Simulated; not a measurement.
**Single-point calculation, with input and output: GdTl**

The run: single-point calculation of GdTl (Pm-3m, 4 atoms in the cell). Method and program: DFT, PBE, all-electron LAPW, scalar-relativistic, spin-polarised.

The structure derives from a Materials Project entry. It belongs to a series of runs on one base structure; here: moments start +-, LAPW. Figures and captions count atoms from 1; the log counts them from 0 in places.

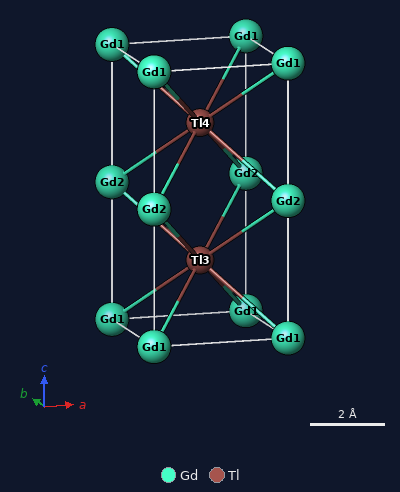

**Figure 1.** The structure (ball-and-stick view of the cell of the calculation, seen slightly off an axis; atoms are numbered from 1 in the order of the input). Near neighbours in the crystal (not all of them lie inside the picture): Gd has 8 Tl at 3.30 Å; Tl has 8 Gd at 3.30 Å.

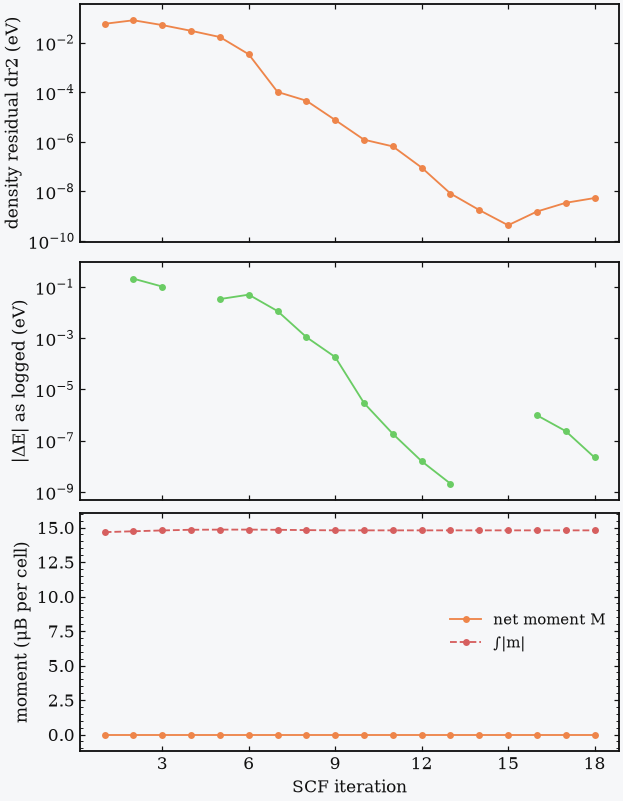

**Figure 2.** Convergence of the self-consistent field: density residual dr2, size of the energy change and magnetic moment against the SCF iteration. The residual falls unevenly and jumps up by a factor of two or more 2 times on the way down. The net moment stays at 0.0 μB per cell.

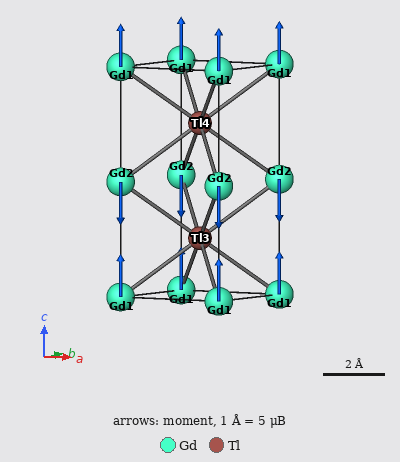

**Figure 3.** Magnetic moments of the sites as blue arrows (ball-and-stick view of the cell of the calculation, seen at an oblique angle; atoms are numbered from 1 in the order of the input); small moments hardly show. The run is collinear, so the axis drawn is arbitrary. Site moments: Gd1 (7.18 μB); Gd2 (−7.18 μB). They are counted near the atoms and needn't add up to the moment of the cell.

These pictures come from the run below.

Input file:
```yaml
crystal:
  lattice:
    - [3.81356485, 0.0, 0.0]
    - [0.0, 3.81356485, 0.0]
    - [0.0, 0.0, 7.6271297]
  atoms:
    - { symbol: Gd, position: [0.0, 0.0, 0.0], spin: 7.0 }
    - { symbol: Gd, position: [0.0, 0.0, 0.5], spin: -7.0 }
    - { symbol: Tl, position: [0.5, 0.5, 0.25] }
    - { symbol: Tl, position: [0.5, 0.5, 0.75] }
magnetization:
  spin_polarized: true
kpoints:
  mp_grid: { grid: [7, 7, 4] }
scf:
  occupations: { method: fermi_dirac, width: 0.08 }
hamiltonian:
  xc: pbe
  pseudopotentials: { kind: all_electron, lapw: { basis_error: 0.001 } }
output:
  forces: true
  stress: true
  eigenvalues: true
  populations: true
```

Launch command:
```bash
dft run input.yaml --threads 2 --pin off --max-ram 6144MiB --backend cpu --events-out ev --progress --plain --runs-dir out
```

Output:
```
Gd: projections on atomic orbitals take those of the free atom 1s2 2s2 2p6 3s2 3p6 3d10 4s2 4p6 4d10 4f7 5s2 5p6 5d1 6s2, of charge +0.00 (hamiltonian.pseudopotentials.projection_atoms)
Tl: projections on atomic orbitals take those of the free atom 1s2 2s2 2p6 3s2 3p6 3d10 4s2 4p6 4d10 4f14 5s2 5p6 5d10 6s2 6p1, of charge +0.00 (hamiltonian.pseudopotentials.projection_atoms)
LAPW: plane waves up to 6.976 Å⁻¹, error target 1.0e-3 eV per atom; small_component_spin mean_spin; Gd in spheres of 1.669 Å, 34 of its electrons in bands, Dirac shells []; Tl in spheres of 1.633 Å, 35 of its electrons in bands, Dirac shells [] (how accurate: hamiltonian.pseudopotentials.lapw.basis_error, Limitations)
Engine: dft, aarch64-unknown-linux-gnu
Pseudopotentials: kind: all_electron
Pseudopotential: Gd, LAPW, valence charge 34, lapw/all_electron/scalar/gaussian/Gd, Koelling and Harmon's equation, gaussian nucleus
Pseudopotential: Tl, LAPW, valence charge 35, lapw/all_electron/scalar/gaussian/Tl, Koelling and Harmon's equation, gaussian nucleus
Functional definition: PBE
  parameter kappa = 0.804
  parameter beta = 0.06672455060314922
  exchange = pbe_x(kappa = kappa, mu = beta*pi^2/3)
  correlation = pbe_c(beta = beta)
Crystal: 4 atoms, lattice volume = 110.923 Å³
Basis set: ecut = 185.38842467557234 eV, 625 PW (Γ), exchange–correlation at level 2
Bands: 92, of which v1, the nominal top of the filled ones, is band 69 counted from 1 (68 counted from 0)
Symmetry: 16 space group operations
Space group: P4/mmm (ITA 123), of the structure as read, at distance tolerance 4.8e-5 Å
Magnetic group: BNS 123.348 (UNI 1008), of the structure as read, at distance tolerance 4.8e-5 Å
k-points: 30 of 196
Non-local potential: Gd, projectors of the file, none
Non-local potential: Tl, projectors of the file, none
Initial density: superposition of atomic densities (chi_scale 0.1, normalization cell)
Starting moments: Σ|m| = 14 μB on 2 of 4 sites
Starting magnetic order: antiferromagnet; a translation exchanges its spin sublattices: spin-degenerate at every k-point
Initial wavefunctions: plane waves of lowest kinetic energy (no species holds an atomic orbital)
Functional: x = pbe(κ = 0.804, μ = 0.2195149727645171), c = pbe(β = 0.06672455060314922)
iter 1 solved again at ethr=4.23e-5 eV; its pass at ethr=1.00e-1 eV (dr2=5.84e-2 eV) is discarded
SCF iter   1: F=—  HF=-1714940.480459 eV  |F-HF|=—  |Δ(HF+E_count)|=         —  Δρ=5.52e-3 (↑5.52e-3 ↓5.52e-3)  dr2=5.85e-2  dr2_m=1.64e-2  M=0.000 μB ∫|m|=14.666 μB  β_m=0.30  ethr=4.23e-5  ⟨swp⟩=3.1  Hψ=17272  notcnv=0
Mixer restart at iter 1: flushing history
preconditioner: auto → Kerker (q_TF=auto, 2.829 Å⁻¹)  [metal: Δε(μ)=0.027 eV  Ē_g=13.565 eV  σ=0.080 eV  W_gap=0.08  n_scr=38 (ndim 8)  ℏωp=26.9 eV  f_vac=0.000  D(μ)=3.19/eV (n_scr^D=16)]
spin=Collinear: Kerker preconditioning applied to the charge; magnetization (m = ρ↑ − ρ↓) channel mixes plain (no charge-response kernel on spin).
SCF iter   2: F=—  HF=-1714940.271867 eV  |F-HF|=—  |Δ(HF+E_count)|=   2.09e-1  Δρ=4.59e-3 (↑4.59e-3 ↓4.59e-3)  dr2=8.13e-2  dr2_m=1.00e-2  M=0.000 μB ∫|m|=14.728 μB  β_m=0.40  ethr=4.23e-5  ⟨swp⟩=2.7  Hψ=8154  notcnv=0
SCF iter   3: F=—  HF=-1714940.374861 eV  |F-HF|=—  |Δ(HF+E_count)|=   1.03e-1  Δρ=2.96e-3 (↑2.96e-3 ↓2.96e-3)  dr2=5.19e-2  dr2_m=3.33e-3  M=0.000 μB ∫|m|=14.789 μB  β_m=0.48  ethr=4.23e-5  ⟨swp⟩=3.0  Hψ=8266  notcnv=0
SCF iter   4: F=—  HF=-1714940.492874 eV  |F-HF|=—  |Δ(HF+E_count)|=         —  Δρ=1.85e-3 (↑1.85e-3 ↓1.85e-3)  dr2=3.05e-2  dr2_m=7.15e-4  M=0.000 μB ∫|m|=14.838 μB  β_m=0.55  ethr=3.76e-5  ⟨swp⟩=2.7  Hψ=7717  notcnv=0
the basis was enlarged: its passes take 234.5 KiB over the memory plan, 2 of 2 planned eigensolver slots
SCF iter   5: F=—  HF=-1714940.526328 eV  |F-HF|=—  |Δ(HF+E_count)|=   3.35e-2  Δρ=1.33e-3 (↑1.33e-3 ↓1.33e-3)  dr2=1.71e-2  dr2_m=3.05e-4  M=0.000 μB ∫|m|=14.847 μB  β_m=0.58  ethr=2.21e-5  ⟨swp⟩=3.0  Hψ=7910  notcnv=0
SCF iter   6: F=—  HF=-1714940.576141 eV  |F-HF|=—  |Δ(HF+E_count)|=   4.98e-2  Δρ=5.65e-4 (↑5.65e-4 ↓5.65e-4)  dr2=3.44e-3  dr2_m=3.52e-5  M=0.000 μB ∫|m|=14.849 μB  β_m=0.65  ethr=1.24e-5  ⟨swp⟩=3.0  Hψ=8411  notcnv=0
iter 7 solved again at ethr=7.56e-8 eV; its pass at ethr=2.50e-6 eV (dr2=1.04e-4 eV) is discarded
SCF iter   7: F=—  HF=-1714940.587563 eV  |F-HF|=—  |Δ(HF+E_count)|=   1.14e-2  Δρ=1.76e-4 (↑1.76e-4 ↓1.76e-4)  dr2=1.04e-4  dr2_m=1.98e-5  M=0.000 μB ∫|m|=14.835 μB  β_m=0.80  ethr=7.56e-8  ⟨swp⟩=2.1  Hψ=14113  notcnv=0
SCF iter   8: F=—  HF=-1714940.588666 eV  |F-HF|=—  |Δ(HF+E_count)|=   1.10e-3  Δρ=9.57e-5 (↑9.57e-5 ↓9.57e-5)  dr2=4.61e-5  dr2_m=4.99e-6  M=0.000 μB ∫|m|=14.813 μB  β_m=0.90  ethr=7.56e-8  ⟨swp⟩=3.0  Hψ=8427  notcnv=0
SCF iter   9: F=—  HF=-1714940.588849 eV  |F-HF|=—  |Δ(HF+E_count)|=   1.83e-4  Δρ=3.32e-5 (↑3.32e-5 ↓3.32e-5)  dr2=7.66e-6  dr2_m=1.33e-7  M=0.000 μB ∫|m|=14.796 μB  β_m=0.88  ethr=3.34e-8  ⟨swp⟩=3.0  Hψ=8491  notcnv=0
SCF iter  10: F=—  HF=-1714940.588846 eV  |F-HF|=—  |Δ(HF+E_count)|=   2.94e-6  Δρ=1.39e-5 (↑1.39e-5 ↓1.39e-5)  dr2=1.23e-6  dr2_m=7.93e-9  M=0.000 μB ∫|m|=14.794 μB  β_m=0.94  ethr=5.55e-9  ⟨swp⟩=2.8  Hψ=8303  notcnv=0
SCF iter  11: F=—  HF=-1714940.588846 eV  |F-HF|=—  |Δ(HF+E_count)|=   1.85e-7  Δρ=9.57e-6 (↑9.57e-6 ↓9.57e-6)  dr2=6.60e-7  dr2_m=1.88e-9  M=0.000 μB ∫|m|=14.794 μB  β_m=0.97  ethr=8.88e-10  ⟨swp⟩=2.0  Hψ=8261  notcnv=0
SCF iter  12: F=—  HF=-1714940.588846 eV  |F-HF|=—  |Δ(HF+E_count)|=   1.58e-8  Δρ=3.44e-6 (↑3.44e-6 ↓3.44e-6)  dr2=9.22e-8  dr2_m=3.09e-10  M=0.000 μB ∫|m|=14.794 μB  β_m=0.98  ethr=4.79e-10  ⟨swp⟩=2.0  Hψ=8262  notcnv=0
SCF iter  13: F=—  HF=-1714940.588846 eV  |F-HF|=—  |Δ(HF+E_count)|=   2.10e-9  Δρ=1.64e-6 (↑1.64e-6 ↓1.64e-6)  dr2=8.27e-9  dr2_m=1.83e-9  M=0.000 μB ∫|m|=14.794 μB  β_m=0.99  ethr=6.68e-11  ⟨swp⟩=2.1  Hψ=8265  notcnv=0
iter 14 did not close the SCF: its close was put off for a basis of augmented plane waves that was refined there (scf_convergence_deferred on its scf_iter line)
SCF iter  14: F=-1714940.588846 eV  HF=-1714940.588846 eV  |F-HF|=1.51e-8  |Δ(HF+E_count)|=    0.00e0  Δρ=5.16e-7 (↑5.16e-7 ↓5.16e-7)  dr2=1.78e-9  dr2_m=9.82e-11  M=0.000 μB ∫|m|=14.794 μB  β_m=0.83  ethr=1.60e-11 (applied; sched 5.99e-12)  ⟨swp⟩=3.0  Hψ=8378  notcnv=0
SCF iter  15: F=—  HF=-1714940.588927 eV  |F-HF|=—  |Δ(HF+E_count)|=         —  Δρ=5.39e-7 (↑5.39e-7 ↓5.39e-7)  dr2=4.34e-10  dr2_m=1.68e-10  M=0.000 μB ∫|m|=14.794 μB  β_m=0.83  ethr=1.57e-11 (applied; sched 1.29e-12)  ⟨swp⟩=2.0  Hψ=8261  notcnv=0
the basis was enlarged: its passes take 1.1 MiB over the memory plan, 2 of 2 planned eigensolver slots
SCF iter  16: F=—  HF=-1714940.588928 eV  |F-HF|=—  |Δ(HF+E_count)|=   9.81e-7  Δρ=1.13e-6 (↑1.13e-6 ↓1.13e-6)  dr2=1.55e-9  dr2_m=9.13e-10  M=0.000 μB ∫|m|=14.794 μB  β_m=0.91  ethr=1.61e-11 (applied; sched 1.00e-12)  ⟨swp⟩=3.0  Hψ=8457  notcnv=0
SCF iter  17: F=—  HF=-1714940.588928 eV  |F-HF|=—  |Δ(HF+E_count)|=   2.36e-7  Δρ=7.91e-7 (↑7.91e-7 ↓7.91e-7)  dr2=3.49e-9  dr2_m=3.05e-10  M=0.000 μB ∫|m|=14.794 μB  β_m=0.96  ethr=1.64e-11 (applied; sched 1.00e-12)  ⟨swp⟩=3.0  Hψ=8568  notcnv=0
SCF iter  18: F=-1714940.588928 eV  HF=-1714940.588928 eV  |F-HF|=5.98e-8  |Δ(HF+E_count)|=   2.21e-8  Δρ=9.40e-7 (↑9.40e-7 ↓9.40e-7)  dr2=5.44e-9  dr2_m=4.47e-10  M=0.000 μB ∫|m|=14.794 μB  ethr=1.58e-11 (applied; sched 1.00e-12)  ⟨swp⟩=2.8  Hψ=8318  notcnv=0
SCF 1 converged in 18 iterations: F = -1714940.588928 eV  dr2 = 5.44e-9
WARN: an SCF from ferromagnetic starting moments (-7.00, -7.00, 0.00, 0.00 Bohr magnetons, atom by atom) was not made, by what the run has read of turns of its moments that order reads lower: the deck asks for what bars it, or types moments that do (magnetization.spin_polarized, in the input reference, names some of the keys), or the run goes by scf.lower_state_search: light, the default, which as a rule tries one only behind a close that has lost an order of both signs, or on which an open d or half-filled 4f shell of a PAW file has lost a moment that was set nearer to Hund's than to what is left; or, under a Hubbard U, one that names an f shell that the input leaves bare beside given moments, or a larger moment for a shell of low spin that is given one. standard, with a start from the atoms, tries one behind each close (in a relaxation, ahead of its steps or at their end). To set out from that order, type those moments (crystal.atoms[].spin; where shells were raised to Hund's moment, beside crystal.symmetry.detect: false) under scf.lower_state_search: light. The bands of the close that named these starting moments, or of the one ahead of a search that led to it (under cold or Methfessel-Paxton smearing those of the Gaussian ahead of it) read a cost of -22.50 meV for the turn to them, carried on from a small turn
SCF converged after 18 iterations
Magnetization: 0.0000 μB (69.0000 up, 69.0000 down)
Absolute magnetization: 14.7940 μB (∫|ρ↑−ρ↓|)
Spin contamination: 7.1297 ħ² per cell (⟨S²⟩ above its minimum at these occupations)
Per-site moments (μB) at R_I (Å): [(7.18195433968285, 1.6691994391168103), (-7.18195433968285, 1.6691994391168103), (0.0, 1.6334445507493511), (0.0, 1.6334445507493511)]
Free energy (F): -1714940.588928 eV
Harris-Foulkes:  -1714940.588928 eV  (|F-HF|=5.98e-8)
Internal energy: -1714940.486165 eV  (E = F + TS)
E sigma→0 (E₀):  -1714940.537546 eV
Entropy (-TS):   -0.102764 eV (-25.691 meV/atom)
Fermi energy:    16.976472 eV
--- Per-component energies (eV) ---
  E_band       = -8910.388192
  E_kinetic    = 1931835.042108
  E_xc         = -34327.546099
  E_electrostatic = -3612447.982174  (all electrons and nuclei)
  E_smearing   = -0.102764  (= −TS)
  E_closure    = 0.000000  (closes the sum)
  E_atoms      = -1714906.361345  (free atoms, spherical and without spin; not in F)
  Σ components = -1714940.588928   (vs F -1714940.588928, Δ=0.00e0)
  Basis errors (estimates in eV, not in F): energy 2.6e-4 per atom: plane waves 2.2e-4 (1.1e-4 summed), levels above the bands 8.5e-51, relativity 1.4e-7, radial functions 4.3e-5, core shells 3.0e-8; eigenvalues (radial functions only) 1.9e-6; not estimated: angular momenta, meshes, grids; target (lapw.basis_error) 1.0e-3; muffin-tin radii Gd 1.669 Å, Tl 1.633 Å
--- Forces (eV/Å), atoms counted from 1 ---
  atom   1  Gd    -0.00000000     0.00000000     0.00000000
  atom   2  Gd    -0.00000000     0.00000000     0.00000000
  atom   3  Tl     0.00000000     0.00000000     0.00000000
  atom   4  Tl     0.00000000     0.00000000     0.00000000
  max |Σ_I F_I| component: 1.25e-29 eV/Å
--- Stress (GPa, compression-positive) ---
        1.441379       0.000000       0.000000
        0.000000       1.441379       0.000000
        0.000000       0.000000       2.112463
  P = ⅓ Tr σ = 1.6651 GPa (16.651 kbar)
--- Band table (eV; the first three rows and the last of 60) ---
  k-point 0 ↑: bands = ["-254.8921", "-254.8921", "-254.8885", "-249.0021", "-249.0020", "-249.0020", "-126.4782", "-126.4688", "-126.4173", "-126.4173", "-126.4130", "-120.6140", "-120.6108", "-120.6108", "-120.5955", "-120.5913", "-109.7112", "-109.7112", "-93.0318", "-93.0318", "-93.0258", "-93.0258", "-93.0258", "-93.0258", "-93.0254", "-93.0254", "-93.0205", "-93.0205", "-93.0205", "-93.0205", "-93.0187", "-93.0187", "-54.9295", "-54.9295", "-54.9295", "-54.9295", "-54.9255", "-54.9247", "-28.3437", "-25.2213", "-5.8456", "-5.7212", "-5.7212", "-3.5647", "-3.3676", "-3.3676", "5.3591", "5.3647", "5.3948", "5.5342", "5.5342", "5.5683", "5.5722", "5.5722", "5.5840", "5.6191", "8.2382", "10.3624", "12.3099", "12.3267", "12.3272", "12.3272", "12.3450", "12.3450", "12.4034", "13.0713", "16.5063", "16.9555", "17.3855", "17.4422", "17.4544", "17.4544", "17.4788", "17.4921", "17.4921", "17.6968", "17.6968", "17.7175", "20.4132", "20.4234", "20.4234", "20.4323", "21.0262", "21.0262", "21.5039", "22.0788", "22.3795", "24.4185", "24.6191", "26.3227", "26.3227", "26.8104"]
  k-point 1 ↑: bands = ["-254.8921", "-254.8921", "-254.8885", "-249.0021", "-249.0020", "-249.0020", "-126.4782", "-126.4688", "-126.4173", "-126.4173", "-126.4130", "-120.6140", "-120.6108", "-120.6108", "-120.5955", "-120.5913", "-109.7112", "-109.7112", "-93.0318", "-93.0318", "-93.0258", "-93.0258", "-93.0258", "-93.0258", "-93.0254", "-93.0254", "-93.0205", "-93.0205", "-93.0205", "-93.0205", "-93.0187", "-93.0187", "-54.9295", "-54.9295", "-54.9295", "-54.9295", "-54.9254", "-54.9248", "-28.3437", "-25.2213", "-5.8422", "-5.7212", "-5.7212", "-3.5708", "-3.3676", "-3.3676", "5.3643", "5.3896", "5.4024", "5.5395", "5.5395", "5.5666", "5.5666", "5.5706", "5.5817", "5.5824", "8.4385", "9.8283", "12.3051", "12.3099", "12.3272", "12.3272", "12.3446", "12.3446", "12.4034", "13.9004", "16.5074", "16.7207", "17.3554", "17.4130", "17.4130", "17.4440", "17.4767", "17.4767", "17.4787", "17.7107", "17.9533", "17.9533", "19.5384", "19.5384", "19.6179", "20.4144", "21.0616", "21.5028", "22.0594", "22.0594", "23.5909", "24.8949", "24.9546", "24.9546", "25.0520", "26.9922"]
  k-point 2 ↑: bands = ["-254.8921", "-254.8921", "-254.8885", "-249.0021", "-249.0020", "-249.0020", "-126.4782", "-126.4688", "-126.4173", "-126.4173", "-126.4130", "-120.6140", "-120.6108", "-120.6108", "-120.5955", "-120.5913", "-109.7112", "-109.7112", "-93.0318", "-93.0318", "-93.0258", "-93.0258", "-93.0258", "-93.0258", "-93.0254", "-93.0254", "-93.0205", "-93.0205", "-93.0205", "-93.0205", "-93.0187", "-93.0187", "-54.9295", "-54.9295", "-54.9295", "-54.9295", "-54.9251", "-54.9251", "-28.3437", "-25.2213", "-5.8389", "-5.7212", "-5.7212", "-3.5770", "-3.3676", "-3.3676", "5.3757", "5.3781", "5.4909", "5.4948", "5.5501", "5.5501", "5.5558", "5.5558", "5.5761", "5.5762", "8.9581", "9.0654", "12.2980", "12.3099", "12.3272", "12.3272", "12.3442", "12.3442", "12.4034", "15.2674", "15.6809", "16.5085", "17.3479", "17.3882", "17.3882", "17.4458", "17.4756", "17.4756", "17.4787", "17.7038", "18.4205", "18.4205", "18.7837", "18.7837", "19.5774", "20.0470", "20.4156", "21.5017", "23.3228", "23.3228", "23.5724", "23.5724", "24.6682", "25.0337", "25.5509", "25.8876"]
  k-point 29 ↓: bands = ["-254.8921", "-254.8921", "-254.8885", "-249.0021", "-249.0020", "-249.0020", "-126.4782", "-126.4688", "-126.4173", "-126.4173", "-126.4130", "-120.6140", "-120.6108", "-120.6108", "-120.5955", "-120.5913", "-109.7112", "-109.7112", "-93.0318", "-93.0318", "-93.0258", "-93.0258", "-93.0258", "-93.0258", "-93.0254", "-93.0254", "-93.0205", "-93.0205", "-93.0205", "-93.0205", "-93.0187", "-93.0187", "-54.9302", "-54.9302", "-54.9302", "-54.9302", "-54.9250", "-54.9250", "-28.3241", "-25.1967", "-5.9188", "-5.9176", "-5.7871", "-3.6068", "-3.6049", "-3.5066", "5.4127", "5.4174", "5.4742", "5.4803", "5.4846", "5.4869", "5.6292", "5.6303", "5.7526", "5.7530", "11.1129", "11.1319", "12.2972", "12.3031", "12.3364", "12.3403", "12.3427", "12.3533", "12.4426", "15.0984", "15.1623", "15.2032", "15.3279", "16.8576", "17.3958", "17.4491", "17.4553", "17.5585", "17.5601", "17.5735", "17.8094", "18.1055", "18.4847", "18.7605", "20.1948", "20.2089", "20.4316", "20.5361", "22.0947", "23.1620", "23.1838", "24.0456", "24.9717", "25.4371", "26.0426", "26.3794"]
--- Löwdin populations: 4 sites ---
  site symbol       q [e]    m [muB]
     0     Gd     63.5091     7.3456
     1     Gd     63.5091    -7.3456
     2     Tl     81.4687    -0.0000
     3     Tl     81.4687    -0.0000
  spilling = 0.000153 (of n_electrons = 290.000000)
```

Results in brief:

- outcome: converged
- space group (tolerance 0.01 Å): Pm-3m (221)
- electrons in bands (core shells apart): 138
- free energy: −1714940.5889 eV
- Fermi energy: 16.976 eV
- net moment of the cell: 0.00 μB
- integrated absolute moment: 14.79 μB
- pressure: 1.67 GPa
- largest force (length of the vector): under 0.001 eV/Å
- hardware: 2 threads of Arm Neoverse V2, 24 GiB of memory available, shared host
- wall time: 56 s (CPU time 1.8 min)
- peak memory: 0.96 GiB

The electronic state found may not be the lowest one. The program warns: another magnetic order may lie lower. Spin–orbit coupling is left out, which matters for Tl.
